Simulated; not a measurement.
## BP (F-43m): top mode with the field, highest of q along x, y and z against volume, fitted and tested on a withheld row

System: BP (F-43m), 1 B and 1 P in the cell. From the study “BP (F-43m): zone-centre modes under pressure”.

Method: DFT LDA, scalar-relativistic, plane waves, PAW; PAW set soft_1. Settings shared by all rows: cutoff 420 eV. These are harmonic frequencies at zero temperature: anharmonic shifts, linewidths and thermal expansion are left out. The PAW files were made for PBE; the program adapts parts of them to the functional of the run, but their partial waves stay those of PBE, an approximation that was not tested in this session. Only the zone centre was solved, so an instability at another wavevector cannot show here.

Each row is one cell with its response, relaxed at fixed volume as far as symmetry leaves anything free; energies are extrapolated to zero smearing, and E0 is that at rest; shape and atoms are relaxed in each cell where symmetry leaves them free.

Results; the value marked ? is withheld:

```
volume (Å³/atom)  top mode with the field, highest of q along x, y and z (cm⁻¹)
          10.187                                                              ?
          10.414                                                          907.1
           10.64                                                          886.1
          10.866                                                          866.0
          11.093                                                          846.7
          11.206                                                          837.4
          11.319                                                          828.2
          11.546                                                          810.6
          11.772                                                          793.6
          11.998                                                          777.3
```

Choose a law, fit it, and give the withheld top mode with the field, highest of q along x, y and z (volume = 10.187 Å³/atom).

**Law.** A mode with a constant Grüneisen parameter γ obeys ln ω = const − γ ln V, a straight line in u = ln(V/11.206). In symbols, ln ω = c0 + c1 u, with top mode with the field, highest of q along x, y and z in cm⁻¹.

**Fit.** Least squares on 9 rows: the means are -9.5389e-4 for u and 6.73134 for ln ω; the sums about the means are Sxx = 0.0171883 and Sxy = -0.0187454. So c1 = Sxy/Sxx = -1.0906 and c0 = 6.73134 − c1 × (-9.5389e-4) = 6.7303.

```
volume (Å³/atom)          u    ln ω  computed     fit  computed − fit
          10.414  -0.073298  6.8103     907.1  907.09            0.01
           10.64  -0.051829  6.7868     886.1  886.10            0.00
          10.866  -0.030811  6.7639     866.0  866.02           -0.02
          11.093  -0.010135  6.7413     846.7  846.71           -0.01
          11.206          0  6.7303     837.4  837.40            0.00
          11.319   0.010033  6.7193     828.2  828.29           -0.09
          11.546    0.02989  6.6978     810.6  810.54            0.06
          11.772   0.049274  6.6766     793.6  793.59            0.01
          11.998   0.068291  6.6558     777.3  777.30            0.00
```

The slope gives γ = −c1 = 1.09: the frequency falls as the cell expands.

**Prediction.** At volume = 10.187 Å³/atom, u = -0.095337, the fit gives ln ω = 6.8343, so the law predicts 929.15 cm⁻¹. The computed value is 929.1 cm⁻¹, within one unit of its last digit of the prediction. The row lies beyond the fitted rows, so this is an extrapolation.

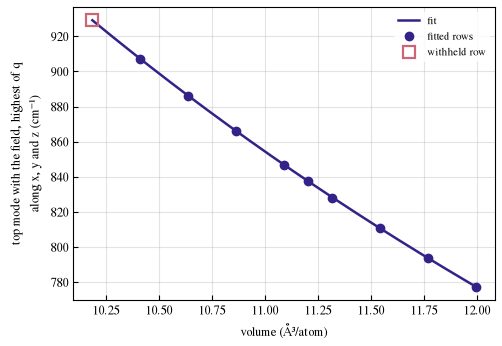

The rows, the fitted law and the withheld row.

Measured cost of this study's runs, whether or not they are used above (LDA, BP, 2 atoms, cutoff 420 eV), all on 4 threads of Arm Neoverse V1, shared host:

| run | k-mesh | runs | wall time |
| --- | --- | --- | --- |
| cell relaxation | 10×10×10 | 1 | 2.5 s |
| cell relaxation | 12×12×12 | 1 | 2.3 s |
| DFPT phonons and Raman tensors | 12×12×12 | 1 | 29 s |
| SCF | 12×12×12 | 9 | 0.68 to 0.74 s each |
| DFPT phonons | 12×12×12 | 9 | 11 s each |

[Logs are printed without paths, hosts, clocks, repeated set-up lines and the standing remarks that a program may print on its own settings, such as how far it seeks lower states.]

[Hosts, paths, dates, database ids (printed as entryN), source tags and the programs' standing remarks are cut or masked in the printed files.]
